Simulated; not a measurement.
# Relaxation around As on the Ca site in CaO

As on the Ca site in CaO, a crystal with space group Fm3̄m: neutral, in a supercell of 54 atoms whose total spin moment was set to 1 μB. The atoms were relaxed with r²SCAN.

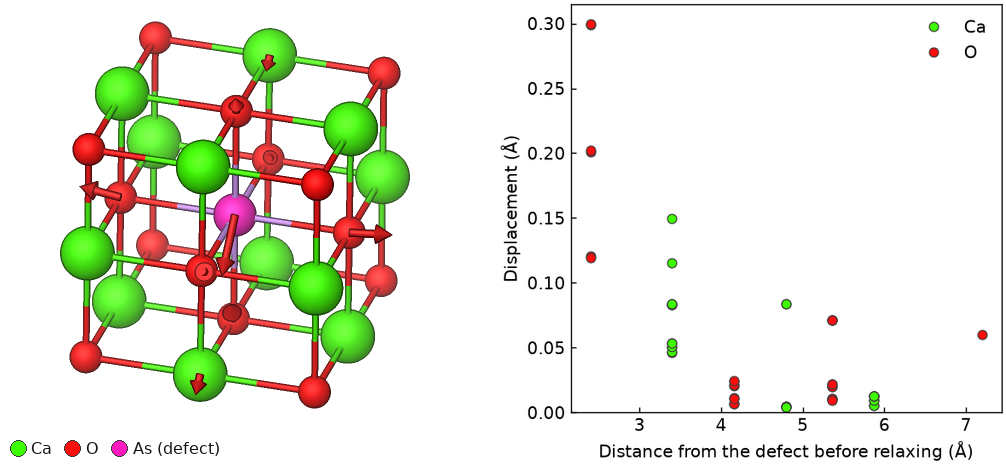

Left: the surroundings of the defect before relaxing, with arrows 3 times as long as the displacements. Right: how far each other atom moves.

The nearest neighbours of the As atom are six O. Some of them move toward it and others away: O from 2.40 Å to 1.93–2.84 Å. As itself leaves the site's centre by 0.44 Å. The largest displacement of another atom is 0.30 Å; beyond 5.1 Å, half the shortest distance between a defect and its periodic image, no atom moves by more than 0.08 Å.

Measured cost: 6.1 min on 4 threads of Arm Neoverse V2, shared host (relaxation of atoms, r2SCAN, spin-polarised, Ca26AsO27, 54 atoms, k-mesh 1×1×1, cutoff 500 eV).
